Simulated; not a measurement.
# ZnS (F-43m): the host for defect calculations, part 2 of 2

Before any defect goes in: ZnS (F-43m) at rest, and how it screens a charge.

Plane-wave PAW DFT, r2SCAN; relaxation of the host's cell and atoms; PAW set soft_1 (the session's first sound run).

So far, mean electronic dielectric tensor: step 3 (dielectric tensors of the host) 6.09.

## (5) Defect free supercell at the zone centre

Level of this step: plane-wave PAW DFT, r2SCAN; single point of the defect-free host, a test of the k-point sampling; PAW set soft_1.

System of this step: ZnS (F-43m). The cell holds 54 atoms: 27 Zn and 27 S. Cell: a = 11.435 Å, b = 11.435 Å, c = 11.435 Å, α = 60.0°, β = 60.0°, γ = 60.0°.

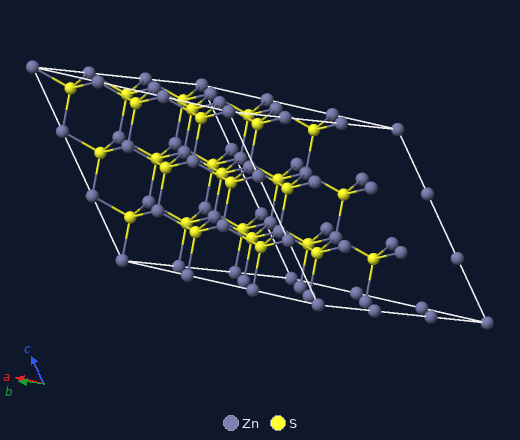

The cell of this step (zinc blue, sulfur yellow). Bonds to atoms that aren't drawn are left out. Some periodic images of atoms are drawn too.

Contents of pristine.sampling_gamma/input.yaml:

```yaml
crystal:
  lattice:
    - [0.0, 8.0854837747, 8.0854837747]
    - [8.0854837747, 0.0, 8.0854837747]
    - [8.0854837747, 8.0854837747, 0.0]
  atoms:
    - { symbol: Zn, position: [0.0, 0.0, 0.0] }
    - { symbol: S, position: [0.25, 0.25, 0.25] }
    - { symbol: Zn, position: [0.0, 0.0, 0.3333333333] }
    - { symbol: S, position: [0.25, 0.25, 0.5833333333] }
    - { symbol: Zn, position: [0.0, 0.0, 0.6666666667] }
    - { symbol: S, position: [0.25, 0.25, 0.9166666667] }
    - { symbol: Zn, position: [0.0, 0.3333333333, 0.0] }
    - { symbol: S, position: [0.25, 0.5833333333, 0.25] }
    - { symbol: Zn, position: [0.0, 0.3333333333, 0.3333333333] }
    - { symbol: S, position: [0.25, 0.5833333333, 0.5833333333] }
    - { symbol: Zn, position: [0.0, 0.3333333333, 0.6666666667] }
    - { symbol: S, position: [0.25, 0.5833333333, 0.9166666667] }
    - { symbol: Zn, position: [0.0, 0.6666666667, 0.0] }
    - { symbol: S, position: [0.25, 0.9166666667, 0.25] }
    - { symbol: Zn, position: [0.0, 0.6666666667, 0.3333333333] }
    - { symbol: S, position: [0.25, 0.9166666667, 0.5833333333] }
    - { symbol: Zn, position: [0.0, 0.6666666667, 0.6666666667] }
    - { symbol: S, position: [0.25, 0.9166666667, 0.9166666667] }
    - { symbol: Zn, position: [0.3333333333, 0.0, 0.0] }
    - { symbol: S, position: [0.5833333333, 0.25, 0.25] }
    - { symbol: Zn, position: [0.3333333333, 0.0, 0.3333333333] }
    - { symbol: S, position: [0.5833333333, 0.25, 0.5833333333] }
    - { symbol: Zn, position: [0.3333333333, 0.0, 0.6666666667] }
    - { symbol: S, position: [0.5833333333, 0.25, 0.9166666667] }
    - { symbol: Zn, position: [0.3333333333, 0.3333333333, 0.0] }
    - { symbol: S, position: [0.5833333333, 0.5833333333, 0.25] }
    - { symbol: Zn, position: [0.3333333333, 0.3333333333, 0.3333333333] }
    - { symbol: S, position: [0.5833333333, 0.5833333333, 0.5833333333] }
    - { symbol: Zn, position: [0.3333333333, 0.3333333333, 0.6666666667] }
    - { symbol: S, position: [0.5833333333, 0.5833333333, 0.9166666667] }
    - { symbol: Zn, position: [0.3333333333, 0.6666666667, 0.0] }
    - { symbol: S, position: [0.5833333333, 0.9166666667, 0.25] }
    - { symbol: Zn, position: [0.3333333333, 0.6666666667, 0.3333333333] }
    - { symbol: S, position: [0.5833333333, 0.9166666667, 0.5833333333] }
    - { symbol: Zn, position: [0.3333333333, 0.6666666667, 0.6666666667] }
    - { symbol: S, position: [0.5833333333, 0.9166666667, 0.9166666667] }
    - { symbol: Zn, position: [0.6666666667, 0.0, 0.0] }
    - { symbol: S, position: [0.9166666667, 0.25, 0.25] }
    - { symbol: Zn, position: [0.6666666667, 0.0, 0.3333333333] }
    - { symbol: S, position: [0.9166666667, 0.25, 0.5833333333] }
    - { symbol: Zn, position: [0.6666666667, 0.0, 0.6666666667] }
    - { symbol: S, position: [0.9166666667, 0.25, 0.9166666667] }
    - { symbol: Zn, position: [0.6666666667, 0.3333333333, 0.0] }
    - { symbol: S, position: [0.9166666667, 0.5833333333, 0.25] }
    - { symbol: Zn, position: [0.6666666667, 0.3333333333, 0.3333333333] }
    - { symbol: S, position: [0.9166666667, 0.5833333333, 0.5833333333] }
    - { symbol: Zn, position: [0.6666666667, 0.3333333333, 0.6666666667] }
    - { symbol: S, position: [0.9166666667, 0.5833333333, 0.9166666667] }
    - { symbol: Zn, position: [0.6666666667, 0.6666666667, 0.0] }
    - { symbol: S, position: [0.9166666667, 0.9166666667, 0.25] }
    - { symbol: Zn, position: [0.6666666667, 0.6666666667, 0.3333333333] }
    - { symbol: S, position: [0.9166666667, 0.9166666667, 0.5833333333] }
    - { symbol: Zn, position: [0.6666666667, 0.6666666667, 0.6666666667] }
    - { symbol: S, position: [0.9166666667, 0.9166666667, 0.9166666667] }
basis:
  ecutwfc: 500
  xc_grid: 2
hamiltonian:
  xc: r2scan
  pseudopotentials: { kind: paw, paw: { folder: soft_1 } }
kpoints:
  mp_grid: { grid: [1, 1, 1] }
scf:
  occupations: { method: fermi_dirac, width: 0.01 }
  max_iter: 100
  lower_state_search: "off"
checkpoint:
  write: "../pristine.sampling_gamma.run"
  compress: false
  write_wavefunctions: false
  write_every: 100000
```

The run is started by

```console
$ dft run input.yaml --threads 32 --pin off --max-ram 84787MiB --backend cuda --events-out ev --progress --plain --runs-dir out --max-vram 78GiB
```

Numbers of over 12 decimals in the logs are rounded to 6 here.

Output:

```text
[...]
GPU FFT provider: cuFFT
GPU libraries: cuBLAS 13.8.1, cuFFT 12.4.0, cuSOLVER 12.3.2
[...]
Crystal: 54 atoms, lattice volume = 1057.178 Å³
Basis set: ecut = 500 eV, 26813 PW (Γ), exchange–correlation on 180×180×180 points (8 copies of the dense FFT grid, shifted against one another)
Bands: 297, of which v1, the nominal top of the filled ones, is band 243 counted from 1 (242 counted from 0)
Symmetry: 648 space group operations
[...]
k-points: 1
[...]
GPU buffer pool allocated for 729000 grid points (all kernels)
[...]
SCF iter   1: F=-114292.202503 eV  HF=-114299.327219 eV  |Δ(HF+E_count)|=         —  Δρ=5.45e-2  dr2=1.76e1  dr2_τ=4.86e-1  Hψ=1357
[...]
SCF iter   3: F=-114297.169093 eV  HF=-114297.703985 eV  |Δ(HF+E_count)|=   2.01e-1  Δρ=1.35e-2  dr2=1.29e0  dr2_τ=1.42e-2  Hψ=481
automatic band count: iteration 3 solves 281 bands in place of 297: the levels show a gap, and the empty bands left out lie too high to hold charge; the band table lists the bands solved (type scf.n_extra_bands for more)
SCF iter   4: F=-114297.628786 eV  HF=-114297.614221 eV  |Δ(HF+E_count)|=   8.98e-2  Δρ=3.78e-3  dr2=9.48e-2  dr2_τ=1.24e-3  Hψ=553
[...]
SCF iter   9: F=-114297.642042 eV  HF=-114297.642042 eV  |Δ(HF+E_count)|=   2.75e-7  Δρ=1.79e-6  dr2=3.40e-8  dr2_τ=2.26e-9  Hψ=993
SCF 1 converged in 9 iterations: F = -114297.642042 eV  dr2 = 3.40e-8
[...]
SCF converged after 9 iterations
Free energy (F): -114297.642042 eV
[...]
Internal energy: -114297.642042 eV  (E = F + TS)
E sigma→0 (E₀):  -114297.642042 eV
Fermi energy:    7.005240 eV
[...]
```

It took 1.4 s on 1 × NVIDIA GB200 with 32 threads of Arm Neoverse V2, shared host; peak memory 1.3 GiB.

## (6) Defect free supercell at the quarter point

The supercell is run at one point off the zone centre, to see how far that sampling misses the dense mesh.

pristine.sampling_quarter/input.yaml, as its differences from pristine.sampling_gamma/input.yaml of step 5:

```diff
@@ -67,3 +67,3 @@
 kpoints:
-  mp_grid: { grid: [1, 1, 1] }
+  mp_grid: { grid: [1, 1, 1], shift: [0.25, 0.25, 0.25] }
 scf:
@@ -73,3 +73,3 @@
 checkpoint:
-  write: "../pristine.sampling_gamma.run"
+  write: "../pristine.sampling_quarter.run"
   compress: false
```

Output:

```text
[...]
GPU FFT provider: cuFFT
GPU libraries: cuBLAS 13.8.1, cuFFT 12.4.0, cuSOLVER 12.3.2
[...]
Crystal: 54 atoms, lattice volume = 1057.178 Å³
Basis set: ecut = 500 eV, 26813 PW (Γ), exchange–correlation on 180×180×180 points (8 copies of the dense FFT grid, shifted against one another)
Bands: 297, of which v1, the nominal top of the filled ones, is band 243 counted from 1 (242 counted from 0)
Symmetry: 162 space group operations
k-points: 1
[...]
GPU buffer pool allocated for 729000 grid points (all kernels)
[...]
SCF iter   1: F=-114295.269823 eV  HF=-114302.058301 eV  |Δ(HF+E_count)|=         —  Δρ=5.38e-2  dr2=1.66e1  dr2_τ=4.26e-1  Hψ=1334
[...]
SCF iter   9: F=-114300.542505 eV  HF=-114300.542505 eV  |Δ(HF+E_count)|=   2.96e-7  Δρ=3.06e-6  dr2=6.81e-8  dr2_τ=3.60e-9  Hψ=977
SCF 1 converged in 9 iterations: F = -114300.542505 eV  dr2 = 6.81e-8
[...]
SCF converged after 9 iterations
Free energy (F): -114300.542505 eV
[...]
Internal energy: -114300.542505 eV  (E = F + TS)
E sigma→0 (E₀):  -114300.542505 eV
Fermi energy:    7.155535 eV
[...]
```

The job ended after 1.7 s (1 × NVIDIA GB200 with 32 threads; peak memory 1.4 GiB; 3.6 s of CPU time).

## (7) What came out

```
primitive cell vectors, lengths                                      : 3.812, 3.812, 3.812 Å
electronic dielectric constant                                       : 6.09
static dielectric constant                                           : 9.21
gap on the k-mesh of the response run (PBEsol)                       : 2.00 eV
energy an atom at the zone centre alone less that on the dense mesh  : 0.103 eV
energy an atom at one point at (¼, ¼, ¼) less that on the dense mesh : 0.049 eV
```

**Reading.** The k-mesh can miss the band edges, so this gap is an upper bound at this level. All at zero temperature.

[Logs are printed without paths, hosts, clocks, repeated set-up lines and the standing remarks that a program may print on its own settings, such as how far it seeks lower states.]

[Hosts, paths, dates, database ids (printed as entryN), source tags and the programs' standing remarks are cut or masked in the printed files.]

[Runs of the host that timed out are not shown.]

[For some hosts the program warned that the k-mesh of the response run may be too coarse for force constants and the static dielectric constant; such warnings are not always shown.]

[The program warned that the k-mesh of a response run behind this text may be too coarse: force constants, and the static dielectric constant and all else formed from them, are not shown converged.]
